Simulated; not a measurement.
# TiSe2: what the settings do to the optical spectrum, part 2 of 2

Settings are changed, step by step, from a base run on TiSe2.

DFT, PBE, plane-wave PAW, default files, scalar-relativistic, independent-particle optical response without local fields.

So far. Step 4 (Functional LDA): The strongest peak goes from 1.17 to 1.12 eV, at about the same cost.

## Step 7: Open boundary along the normal

Images of the sheet along the normal can still act on each other, so their distance or their coupling is changed.

Contents of input.yaml:

```yaml
crystal:
  lattice:
    - [3.5391385482, 0.0, 0.0]
    - [-1.7695692741, 3.0649838902, 0.0]
    - [0.0, 0.0, 18.1]
  atoms:
    - { symbol: Se, position: [0.0, 0.0, 0.5855362631] }
    - { symbol: Se, position: [0.6666666667, 0.3333333333, 0.4144637369] }
    - { symbol: Ti, position: [0.3333333333, 0.6666666667, 0.5] }
  periodic: [true, true, false]
kpoints:
  mp_grid: { grid: [11, 11, 1] }
scf:
  occupations: { method: fermi_dirac, width: 0.1 }
hamiltonian:
  xc: pbe
  pseudopotentials: { kind: paw }
output:
  optics:
    e_range: [0, 15]
    de: 0.05
    sigma: 0.1
    drude_damping: 0.03
    nscf_kmesh: { grid: [21, 21, 1] }
    bands: { spectra_wanted_up_to: 15 }
```

Command:

```bash
$ dft run input.yaml --threads 4 --pin off --max-ram 8192MiB --backend cpu --events-out ev --progress --plain --runs-dir out
```

Numbers of over 12 decimals in the logs are rounded to 6 here.

Output:

```text
[...]
Crystal: 3 atoms, lattice volume = 325.344 Å³
Basis set: ecut = 420 eV, 6299 PW (Γ)
Bands: 27, of which v1, the nominal top of the filled ones, is band 22 counted from 1 (21 counted from 0)
[...]
k-points: 16 of 121
[...]
SCF 1 converged in 10 iterations: F = -13441.202714 eV  dr2 = 3.00e-13
[...]
SCF converged after 10 iterations
Free energy (F): -13441.202714 eV
[...]
Fermi energy:    -5.390536 eV
[...]
(head of the table of spectra)
# intraband_term = drude
# n_periodic_directions = 2
[...]
# eps1_interband_at_0_completed(xx yy zz) = 13.548068 13.548068 2.712535
# k_sum = mesh_cells
# eps2_relative_error = 0.0034
# drude_weight_relative_error = 0.0110
# eps1_interband_at_0_relative_error = 0.0044
# f_sum_interband_n_eff(xx yy zz) = 19.383327 19.383327 19.790622
# f_sum_interband_n_eff_momentum_only(xx yy zz) = 17.020834 17.020834 17.412172
# fermi_ev = -5.374187
# fermi_mp_grid = 21 21 1
# fermi_mp_shift = 0 0 0
# occupation_method = fermi_dirac
# smearing_width_ev = 1e-1
# drude_damping_ev = 3e-2
[...]
# drude_plasma_energy_ev(xx yy zz) = 1.288568 1.288568 0.000000
# f_sum_intraband_n_eff(xx yy zz) = 0.391781 0.391781 0.000000
# f_sum_n_eff(xx yy zz) = 19.775108 19.775108 19.790622 of n_electrons = 44.000000
```

The job ended after 74 s (4 threads of AMD EPYC 9R45, shared host; peak memory 2.4 GiB).

This step gave:

| Item | Value |
| --- | --- |
| strongest absorbance peak | 1.172 eV |
| bands summed | 92 |
| spectra valid up to | 22.68 eV |
| program's estimate of the k-sum error in Im epsilon | 0.34 % |
| electrons in the f-sum | 19.78 |

The absorbance of the free sheet has structure finer than the step of the table below, so its rows give means over 1 eV, whole bins alone (the curve runs from 0.3 to 15 eV). Peaks (eV: height): base run 1.1: 18.2, 3.6: 17.6, 4.7: 13.3, 5.3: 10.1, 7.5: 8.49, 9.5: 15.8, 11.8: 10.8; open boundary along the normal 1.1: 18.2, 3.6: 17.6, 4.7: 13.3, 5.3: 10.1, 7.4: 8.47, 9.5: 16.5, 11.8: 10.1.

The runs together. Absorbance of the free sheet against photon energy; means over each step:

| photon energy (eV) | base run (%) | open boundary along the normal (%) |
| --- | --- | --- |
| 1 | 8.20 | 8.20 |
| 2 | 3.94 | 3.94 |
| 3 | 7.46 | 7.46 |
| 4 | 13.1 | 13.1 |
| 5 | 9.91 | 9.92 |
| 6 | 4.27 | 4.24 |
| 7 | 4.73 | 4.81 |
| 8 | 8.38 | 8.32 |
| 9 | 12.1 | 12.0 |
| 10 | 13.1 | 13.0 |
| 11 | 9.65 | 9.77 |
| 12 | 8.78 | 8.80 |
| 13 | 6.60 | 6.54 |
| 14 | 6.19 | 6.27 |

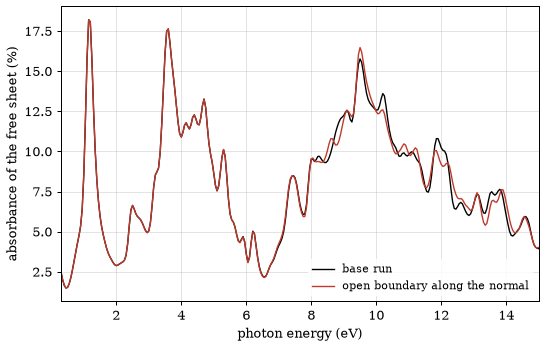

Absorbance of the free sheet, plotted against photon energy.

The strongest peak stays at 1.17 eV, at 2.6 times the base run's time.

## Step 8: Settings drawn wide

A run with unusual but legal settings.

input.yaml: that of step 7 with these lines changed.

```diff
@@ -9,7 +9,8 @@
     - { symbol: Ti, position: [0.3333333333, 0.6666666667, 0.5] }
-  periodic: [true, true, false]
 kpoints:
-  mp_grid: { grid: [11, 11, 1] }
+  mp_grid: { grid: [16, 16, 1] }
 scf:
   occupations: { method: fermi_dirac, width: 0.1 }
+  initial_density: { chi_scale: 0.3 }
+  n_extra_bands: 1
 hamiltonian:
```

Output:

```text
[...]
Crystal: 3 atoms, lattice volume = 196.338 Å³
Basis set: ecut = 420 eV, 3775 PW (Γ)
Bands: 23, of which v1, the nominal top of the filled ones, is band 22 counted from 1 (21 counted from 0)
[...]
k-points: 30 of 256
[...]
SCF 1 converged in 17 iterations: F = -13441.201475 eV  dr2 = 6.96e-12
[...]
SCF converged after 17 iterations
Free energy (F): -13441.201475 eV
[...]
Fermi energy:    -0.424726 eV
[...]
(head of the table of spectra)
# intraband_term = drude
# n_periodic_directions = 2
[...]
# eps1_interband_at_0_completed(xx yy zz) = 21.772066 21.772066 3.836826
# k_sum = mesh_cells
# eps2_relative_error = 0.0034
# drude_weight_relative_error = 0.0110
# eps1_interband_at_0_relative_error = 0.0044
# f_sum_interband_n_eff(xx yy zz) = 19.326379 19.326379 19.736428
# f_sum_interband_n_eff_momentum_only(xx yy zz) = 16.990351 16.990351 17.382627
# fermi_ev = -0.422755
# fermi_mp_grid = 21 21 1
# fermi_mp_shift = 0 0 0
# occupation_method = fermi_dirac
# smearing_width_ev = 1e-1
# drude_damping_ev = 3e-2
[...]
# drude_plasma_energy_ev(xx yy zz) = 1.657995 1.657995 0.000000
# f_sum_intraband_n_eff(xx yy zz) = 0.391432 0.391432 0.000000
# f_sum_n_eff(xx yy zz) = 19.717811 19.717811 19.736428 of n_electrons = 44.000000
```

It took 35 s on 4 threads; peak memory 1.7 GiB; 1.7 min of CPU time.

Numbers from this step:

| Property | Result |
| --- | --- |
| strongest absorbance peak | 1.173 eV |
| peak absorbance | 18.46 % |
| bands summed | 74 |
| spectra valid up to | 21.97 eV |
| electrons in the f-sum | 19.72 |

The absorbance of the free sheet has structure finer than the step of the table below, so its rows give means over 0.5 eV, whole bins alone (the curve runs from 0.3 to 15 eV). Peaks (eV: height): base run 1.15: 18.2, 3.60: 17.6, 4.70: 13.3, 5.30: 10.1, 7.45: 8.49, 9.50: 15.8, 11.85: 10.8; settings drawn wide 1.15: 18.2, 3.60: 17.7, 4.70: 13.3, 5.30: 10.1, 7.45: 8.50, 9.50: 15.8, 11.85: 10.8.

The runs together. Absorbance of the free sheet against photon energy; means over each step:

| photon energy (eV) | base run (%) | settings drawn wide (%) |
| --- | --- | --- |
| 1.0 | 10.3 | 10.3 |
| 1.5 | 7.20 | 7.22 |
| 2.0 | 3.12 | 3.12 |
| 2.5 | 5.50 | 5.49 |
| 3.0 | 6.16 | 6.15 |
| 3.5 | 14.0 | 14.0 |
| 4.0 | 12.0 | 12.0 |
| 4.5 | 12.2 | 12.2 |
| 5.0 | 9.30 | 9.31 |
| 5.5 | 6.99 | 7.00 |
| 6.0 | 4.22 | 4.22 |
| 6.5 | 2.86 | 2.86 |
| 7.0 | 4.24 | 4.23 |
| 7.5 | 7.57 | 7.57 |
| 8.0 | 8.50 | 8.50 |
| 8.5 | 9.81 | 9.81 |
| 9.0 | 12.1 | 12.1 |
| 9.5 | 14.2 | 14.2 |
| 10.0 | 13.0 | 13.0 |
| 10.5 | 10.9 | 11.0 |
| 11.0 | 9.82 | 9.82 |
| 11.5 | 8.42 | 8.43 |
| 12.0 | 10.1 | 10.1 |
| 12.5 | 6.81 | 6.81 |
| 13.0 | 6.62 | 6.62 |
| 13.5 | 6.95 | 6.95 |
| 14.0 | 6.09 | 6.10 |
| 14.5 | 5.44 | 5.44 |

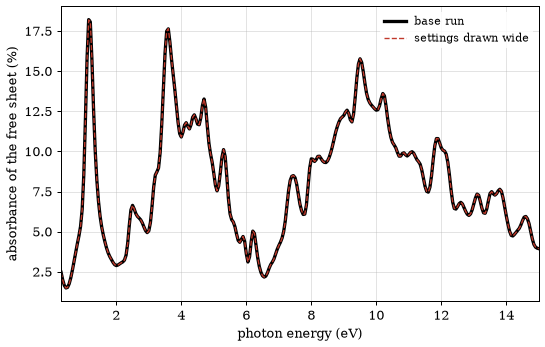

Absorbance of the free sheet, plotted against photon energy.

The strongest peak stays at 1.17 eV, at about the same cost.

## Step 9: Outcome

* strongest absorbance peak: 1.17 eV
* peak absorbance: 18.5 %

**Reading.** In the base run the highest peak of the absorbance, the carriers’ rise at the lowest energies apart, is 18.5 % of normally incident light, at 1.17 eV (E ∥ x, up to 15 eV). The carriers' damping of 0.03 eV is typed, not computed; it shapes the response at the lowest energies. The run has no spin polarisation; magnetic order or correlation, untested here, could change the spectrum. In the base run the cell is 18.1 Å high, and the in-plane polarisability is (ε − 1) times that height over 4π; a run in another cell uses its own height. The Fermi-Dirac width of 0.1 eV acts as an electron temperature of 1200 K in the carriers' term.

[Logs are printed without paths, hosts, clocks, repeated set-up lines and the standing remarks that a program may print on its own settings, such as how far it seeks lower states.]

[Hosts, paths, dates, database ids (printed as entryN), source tags and the programs' standing remarks are cut or masked in the printed files.]
